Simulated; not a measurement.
# AlOCl (Pmmn): what size, symmetry and threads cost in G0W0, part 2 of 2

How does the cost of G0W0 grow with the cell? The test case is AlOCl (Pmmn).

G0W0 on LDA, plane waves, PAW. Known limits of the many-body steps: not at the basis limit; coarse k mesh.

So far. Step 7 (8 threads, 4×4×2 mesh): Against the run with 4×4×2 mesh, 95 empty bands, screening to 60 eV, the gap moves by +0.000 eV. Step 8 (12 atoms (2×1×1 cells), 2×4×2 mesh): The gap on the mesh goes from 5.57 eV to 8.31 eV, a correction of +2.74 eV. Between the two edge states, bare exchange in place of the xc potential would open the gap by 9.54 eV, and correlation takes back 6.80 eV.

### 9. 24 atoms (2×2×1 cells), 2×2×2 mesh

Input file input.yaml:

```yaml
crystal:
  lattice:
    - [6.2828803, 0.0, 0.0]
    - [0.0, 7.23804668, 0.0]
    - [0.0, 0.0, 7.9259866]
  atoms:
    - { symbol: Al, position: [0.25, 0.0, 0.89637342] }
    - { symbol: Al, position: [0.0, 0.25, 0.10362658] }
    - { symbol: Cl, position: [0.0, 0.0, 0.68555088] }
    - { symbol: Cl, position: [0.25, 0.25, 0.31444912] }
    - { symbol: O, position: [0.25, 0.25, 0.95138875] }
    - { symbol: O, position: [0.0, 0.0, 0.04861125] }
    - { symbol: Al, position: [0.25, 0.5, 0.89637342] }
    - { symbol: Al, position: [0.0, 0.75, 0.10362658] }
    - { symbol: Cl, position: [0.0, 0.5, 0.68555088] }
    - { symbol: Cl, position: [0.25, 0.75, 0.31444912] }
    - { symbol: O, position: [0.25, 0.75, 0.95138875] }
    - { symbol: O, position: [0.0, 0.5, 0.04861125] }
    - { symbol: Al, position: [0.75, 0.0, 0.89637342] }
    - { symbol: Al, position: [0.5, 0.25, 0.10362658] }
    - { symbol: Cl, position: [0.5, 0.0, 0.68555088] }
    - { symbol: Cl, position: [0.75, 0.25, 0.31444912] }
    - { symbol: O, position: [0.75, 0.25, 0.95138875] }
    - { symbol: O, position: [0.5, 0.0, 0.04861125] }
    - { symbol: Al, position: [0.75, 0.5, 0.89637342] }
    - { symbol: Al, position: [0.5, 0.75, 0.10362658] }
    - { symbol: Cl, position: [0.5, 0.5, 0.68555088] }
    - { symbol: Cl, position: [0.75, 0.75, 0.31444912] }
    - { symbol: O, position: [0.75, 0.75, 0.95138875] }
    - { symbol: O, position: [0.5, 0.5, 0.04861125] }
kpoints:
  mp_grid: { grid: [2, 2, 2] }
hamiltonian:
  xc: lda
scf:
  occupations: { method: fixed }
gw:
  n_empty_bands: 380
  ecut_chi: 60.0
  qp_bands: [v1, c1]
  qp_kpoints: band_edges
  screening: { model: contour_deformation }
```

Started as:

```
$ dft run input.yaml --threads 16 --pin off --max-ram 36864MiB --backend cpu --events-out ev --progress --plain --runs-dir out
```

Numbers of over 12 decimals in the logs are rounded to 6 here.

Output:

```text
[...]
Crystal: 24 atoms, lattice volume = 360.440 Å³
Basis set: ecut = 420 eV, 7023 PW (Γ)
Bands: 88, of which v1, the nominal top of the filled ones, is band 64 counted from 1 (63 counted from 0)
Symmetry: 32 space group operations
[...]
k-points: 8
[...]
3    65     10.1428    -7.7675    -3.7262   -13.3491  0.8414    12.0228    11.9982  root
[...]
6    64      2.8958   -22.7303     3.5817   -18.0490  0.8046     1.7853     1.7961  root
     6    65     11.1767   -10.0284    -3.9562   -15.9062  0.8333    13.1270    13.0983  root
     7    64      3.0377   -22.4329     3.4157   -17.9035  0.8060     1.9131     1.9241  root
     7    65     11.1177    -9.9869    -3.9750   -16.0153  0.8311    13.2048    13.1710  root
[key lines of the parts left out:]
SCF converged after 7 iterations
Free energy (F): -16936.222345 eV
Fermi energy:    3.466806 eV
```

The job ended after 41 s (16 threads of Arm Neoverse V2, shared host; peak memory 4.6 GiB; 9.9 min of CPU time).

Numbers from this step:

* bands summed: 444
* RPA ε∞ on this mesh (eigenvalues): 2.794, 2.878, 3.466
* plane waves in the screening matrix: 373
* G0W0 gap on the mesh: 8.308 eV
* k of the valence top: 0, 0, 0
* k of the conduction bottom: 0, 0, 0
* starting gap on the mesh: 5.570 eV
* least direct G0W0 gap on the computed points: 8.308 eV

The gap on the mesh goes from 5.57 eV to 8.31 eV, a correction of +2.74 eV. Between the two edge states, bare exchange in place of the xc potential would open the gap by 9.54 eV, and correlation takes back 6.80 eV.

### 10. 48 atoms (2×2×2 cells), 2×2×1 mesh

Input file input.yaml:

```yaml
crystal:
  lattice:
    - [6.2828803, 0.0, 0.0]
    - [0.0, 7.23804668, 0.0]
    - [0.0, 0.0, 15.8519732]
  atoms:
    - { symbol: Al, position: [0.25, 0.0, 0.44818671] }
    - { symbol: Al, position: [0.0, 0.25, 0.05181329] }
    - { symbol: Cl, position: [0.0, 0.0, 0.34277544] }
    - { symbol: Cl, position: [0.25, 0.25, 0.15722456] }
    - { symbol: O, position: [0.25, 0.25, 0.475694375] }
    - { symbol: O, position: [0.0, 0.0, 0.024305625] }
    - { symbol: Al, position: [0.25, 0.0, 0.94818671] }
    - { symbol: Al, position: [0.0, 0.25, 0.55181329] }
    - { symbol: Cl, position: [0.0, 0.0, 0.84277544] }
    - { symbol: Cl, position: [0.25, 0.25, 0.65722456] }
    - { symbol: O, position: [0.25, 0.25, 0.975694375] }
    - { symbol: O, position: [0.0, 0.0, 0.524305625] }
    - { symbol: Al, position: [0.25, 0.5, 0.44818671] }
    - { symbol: Al, position: [0.0, 0.75, 0.05181329] }
    - { symbol: Cl, position: [0.0, 0.5, 0.34277544] }
    - { symbol: Cl, position: [0.25, 0.75, 0.15722456] }
    - { symbol: O, position: [0.25, 0.75, 0.475694375] }
    - { symbol: O, position: [0.0, 0.5, 0.024305625] }
    - { symbol: Al, position: [0.25, 0.5, 0.94818671] }
    - { symbol: Al, position: [0.0, 0.75, 0.55181329] }
    - { symbol: Cl, position: [0.0, 0.5, 0.84277544] }
    - { symbol: Cl, position: [0.25, 0.75, 0.65722456] }
    - { symbol: O, position: [0.25, 0.75, 0.975694375] }
    - { symbol: O, position: [0.0, 0.5, 0.524305625] }
    - { symbol: Al, position: [0.75, 0.0, 0.44818671] }
    - { symbol: Al, position: [0.5, 0.25, 0.05181329] }
    - { symbol: Cl, position: [0.5, 0.0, 0.34277544] }
    - { symbol: Cl, position: [0.75, 0.25, 0.15722456] }
    - { symbol: O, position: [0.75, 0.25, 0.475694375] }
    - { symbol: O, position: [0.5, 0.0, 0.024305625] }
    - { symbol: Al, position: [0.75, 0.0, 0.94818671] }
    - { symbol: Al, position: [0.5, 0.25, 0.55181329] }
    - { symbol: Cl, position: [0.5, 0.0, 0.84277544] }
    - { symbol: Cl, position: [0.75, 0.25, 0.65722456] }
    - { symbol: O, position: [0.75, 0.25, 0.975694375] }
    - { symbol: O, position: [0.5, 0.0, 0.524305625] }
    - { symbol: Al, position: [0.75, 0.5, 0.44818671] }
    - { symbol: Al, position: [0.5, 0.75, 0.05181329] }
    - { symbol: Cl, position: [0.5, 0.5, 0.34277544] }
    - { symbol: Cl, position: [0.75, 0.75, 0.15722456] }
    - { symbol: O, position: [0.75, 0.75, 0.475694375] }
    - { symbol: O, position: [0.5, 0.5, 0.024305625] }
    - { symbol: Al, position: [0.75, 0.5, 0.94818671] }
    - { symbol: Al, position: [0.5, 0.75, 0.55181329] }
    - { symbol: Cl, position: [0.5, 0.5, 0.84277544] }
    - { symbol: Cl, position: [0.75, 0.75, 0.65722456] }
    - { symbol: O, position: [0.75, 0.75, 0.975694375] }
    - { symbol: O, position: [0.5, 0.5, 0.524305625] }
kpoints:
  mp_grid: { grid: [2, 2, 1] }
hamiltonian:
  xc: lda
scf:
  occupations: { method: fixed }
gw:
  n_empty_bands: 760
  ecut_chi: 60.0
  qp_bands: [v1, c1]
  qp_kpoints: band_edges
  screening: { model: contour_deformation }
```

Output:

```text
[...]
Crystal: 48 atoms, lattice volume = 720.881 Å³
Basis set: ecut = 420 eV, 14069 PW (Γ)
Bands: 176, of which v1, the nominal top of the filled ones, is band 128 counted from 1 (127 counted from 0)
Symmetry: 64 space group operations
[...]
k-points: 4
[...]
1   128      3.2677   -21.7098     2.8440   -17.8042  0.8140     2.1973     2.2061  root
     1   129     10.1428    -7.7675    -3.7260   -13.3491  0.8414    12.0229    11.9983  root
     2   128      3.3403   -21.4951     3.1102   -17.1733  0.8077     2.1156     2.1286  root
     2   129     10.4910   -10.3459    -3.8424   -16.1705  0.8342    12.5024    12.4732  root
     3   128      3.0377   -22.4329     3.4156   -17.9035  0.8060     1.9130     1.9239  root
     3   129     11.1177    -9.9869    -3.9749   -16.0153  0.8311    13.2049    13.1711  root
[key lines of the parts left out:]
SCF converged after 7 iterations
Free energy (F): -33872.444690 eV
Fermi energy:    3.466808 eV
```

The job ended after 2.1 min (16 threads; peak memory 11 GiB; 30 min of CPU time).

This step gave:

- bands summed: 888
- RPA ε∞ on this mesh (eigenvalues): 2.794, 2.878, 3.466
- plane waves in the screening matrix: 743
- G0W0 gap on the mesh: 8.308 eV
- k of the valence top: 0, 0, 0
- k of the conduction bottom: 0, 0, 0
- starting gap on the mesh: 5.570 eV
- least direct G0W0 gap on the computed points: 8.308 eV

The gap on the mesh goes from 5.57 eV to 8.31 eV, a correction of +2.74 eV. Between the two edge states, bare exchange in place of the xc potential would open the gap by 9.54 eV, and correlation takes back 6.80 eV.

### 11. 96 atoms (4×2×2 cells), 1×2×1 mesh

Input file input.yaml:

```yaml
crystal:
  lattice:
    - [12.5657606, 0.0, 0.0]
    - [0.0, 7.23804668, 0.0]
    - [0.0, 0.0, 15.8519732]
  atoms:
    - { symbol: Al, position: [0.125, 0.0, 0.44818671] }
    - { symbol: Al, position: [0.0, 0.25, 0.05181329] }
    - { symbol: Cl, position: [0.0, 0.0, 0.34277544] }
    - { symbol: Cl, position: [0.125, 0.25, 0.15722456] }
    - { symbol: O, position: [0.125, 0.25, 0.475694375] }
    - { symbol: O, position: [0.0, 0.0, 0.024305625] }
    - { symbol: Al, position: [0.125, 0.0, 0.94818671] }
    - { symbol: Al, position: [0.0, 0.25, 0.55181329] }
    - { symbol: Cl, position: [0.0, 0.0, 0.84277544] }
    - { symbol: Cl, position: [0.125, 0.25, 0.65722456] }
    - { symbol: O, position: [0.125, 0.25, 0.975694375] }
    - { symbol: O, position: [0.0, 0.0, 0.524305625] }
    - { symbol: Al, position: [0.125, 0.5, 0.44818671] }
    - { symbol: Al, position: [0.0, 0.75, 0.05181329] }
    - { symbol: Cl, position: [0.0, 0.5, 0.34277544] }
    - { symbol: Cl, position: [0.125, 0.75, 0.15722456] }
    - { symbol: O, position: [0.125, 0.75, 0.475694375] }
    - { symbol: O, position: [0.0, 0.5, 0.024305625] }
    - { symbol: Al, position: [0.125, 0.5, 0.94818671] }
    - { symbol: Al, position: [0.0, 0.75, 0.55181329] }
    - { symbol: Cl, position: [0.0, 0.5, 0.84277544] }
    - { symbol: Cl, position: [0.125, 0.75, 0.65722456] }
    - { symbol: O, position: [0.125, 0.75, 0.975694375] }
    - { symbol: O, position: [0.0, 0.5, 0.524305625] }
    - { symbol: Al, position: [0.375, 0.0, 0.44818671] }
    - { symbol: Al, position: [0.25, 0.25, 0.05181329] }
    - { symbol: Cl, position: [0.25, 0.0, 0.34277544] }
    - { symbol: Cl, position: [0.375, 0.25, 0.15722456] }
    - { symbol: O, position: [0.375, 0.25, 0.475694375] }
    - { symbol: O, position: [0.25, 0.0, 0.024305625] }
[... 60 atom lines left out ...]
    - { symbol: Al, position: [0.875, 0.5, 0.94818671] }
    - { symbol: Al, position: [0.75, 0.75, 0.55181329] }
    - { symbol: Cl, position: [0.75, 0.5, 0.84277544] }
    - { symbol: Cl, position: [0.875, 0.75, 0.65722456] }
    - { symbol: O, position: [0.875, 0.75, 0.975694375] }
    - { symbol: O, position: [0.75, 0.5, 0.524305625] }
kpoints:
  mp_grid: { grid: [1, 2, 1] }
hamiltonian:
  xc: lda
scf:
  occupations: { method: fixed }
gw:
  n_empty_bands: 1520
  ecut_chi: 60.0
  qp_bands: [v1, c1]
  qp_kpoints: band_edges
  screening: { model: contour_deformation }
```

Output:

```text
[...]
Crystal: 96 atoms, lattice volume = 1441.762 Å³
Basis set: ecut = 420 eV, 28153 PW (Γ)
Bands: 352, of which v1, the nominal top of the filled ones, is band 256 counted from 1 (255 counted from 0)
Symmetry: 128 space group operations
[...]
k-points: 2
[...]
k-point 1: bands = [... 252 lower, 3.1862, 3.1862, 3.2677, 3.2677, 10.1428, 10.1428, 10.1428, 10.1428, ... 92 higher]
[...]
0   256      3.4668   -21.5162     3.0762   -17.2314  0.8084     2.2455     2.2583  root
     0   257      9.0364    -9.1586    -3.7239   -14.4126  0.8466    10.5816    10.5664  root
     1   256      3.2677   -21.7098     2.8440   -17.8042  0.8140     2.1973     2.2061  root
     1   257     10.1428    -7.7675    -3.7259   -13.3491  0.8414    12.0230    11.9984  root
[key lines of the parts left out:]
SCF converged after 7 iterations
Free energy (F): -67744.889381 eV
Fermi energy:    3.466799 eV
```

The job ended after 7.3 min (16 threads; peak memory 23 GiB).

This step gave:

| Property | Result |
| --- | --- |
| bands summed | 1776 |
| RPA ε∞ on this mesh (eigenvalues) | 2.794, 2.878, 3.466 |
| plane waves in the screening matrix | 1527 |
| G0W0 gap on the mesh | 8.308 eV |
| k of the valence top | 0, 0, 0 |
| k of the conduction bottom | 0, 0, 0 |
| starting gap on the mesh | 5.570 eV |
| least direct G0W0 gap on the computed points | 8.308 eV |

The gap on the mesh goes from 5.57 eV to 8.31 eV, a correction of +2.74 eV. Between the two edge states, bare exchange in place of the xc potential would open the gap by 9.54 eV, and correlation takes back 6.80 eV.

### 12. The runs together

A supercell on the folded mesh samples the same points as the primitive cell, so the gap should stay. Times are wall times on shared hardware, named with each run.

```csv
run,mesh,irreducible k,bands,screening plane waves,threads,gap (eV),time,CPU time,host memory (GiB)
6 atoms (1×1×1 cells),4×4×2,18,111,85,16,8.308,4.3 s,46 s,0.85
no symmetry,4×4×2,20,111,85,16,8.308,6.8 s,75 s,1.2
1 thread,4×4×2,18,111,85,1,8.308,30 s,30 s,0.35
2 threads,4×4×2,18,111,85,2,8.308,16 s,31 s,0.37
4 threads,4×4×2,18,111,85,4,8.308,9.2 s,33 s,0.44
8 threads,4×4×2,18,111,85,8,8.308,5.8 s,38 s,0.57
12 atoms (2×1×1 cells),2×4×2,12,222,193,16,8.308,11 s,2.6 min,2.0
24 atoms (2×2×1 cells),2×2×2,8,444,373,16,8.308,41 s,9.9 min,4.6
48 atoms (2×2×2 cells),2×2×1,4,888,743,16,8.308,2.1 min,30 min,11
96 atoms (4×2×2 cells),1×2×1,2,1776,1527,16,8.308,7.3 min,1.5 h,23
```

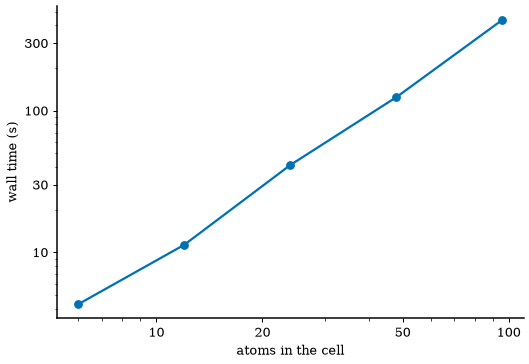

Wall time against the size of the cell.

### 13. Outcome

* 6 atoms (1×1×1 cells): 4.3 s, gap 8.31 eV
* no symmetry: 6.8 s, gap 8.31 eV
* 1 thread: 30 s, gap 8.31 eV
* 2 threads: 16 s, gap 8.31 eV
* 4 threads: 9.2 s, gap 8.31 eV
* 8 threads: 5.8 s, gap 8.31 eV
* 12 atoms (2×1×1 cells): 11 s, gap 8.31 eV
* 24 atoms (2×2×1 cells): 41 s, gap 8.31 eV
* 48 atoms (2×2×2 cells): 2.1 min, gap 8.31 eV
* 96 atoms (4×2×2 cells): 7.3 min, gap 8.31 eV

What this shows: From 6 to 96 atoms the gap stays within 0.001 eV, while the time grows 102-fold. Over the last step it grows as about the power 1.8 of the size; fewer k points offset part of the fourth-power cost of the screening. Without symmetry the mesh holds 20 points in place of 18, the time changes by less than twofold and the gap changes by +0.000 eV. Going from 1 to 16 threads speeds the run 7.0-fold, an efficiency of about 44 %. The host was shared, so single times are good to a factor of about two.

[Paths, hosts, dates, memory and timing lines, banners, echoed tables and standing remarks are left out of the program output.]

[Logs are printed without paths, hosts, clocks, repeated set-up lines and the standing remarks that a program may print on its own settings, such as how far it seeks lower states.]

[Runs of the session that timed out or met a known fault of the program may be left out.]

[Cells called generated may have been cut or substituted from an entry of the Crystallography Open Database or the Materials Project.]

[Hosts, paths, dates, database ids (printed as entryN), source tags and the programs' standing remarks are cut or masked in the printed files.]
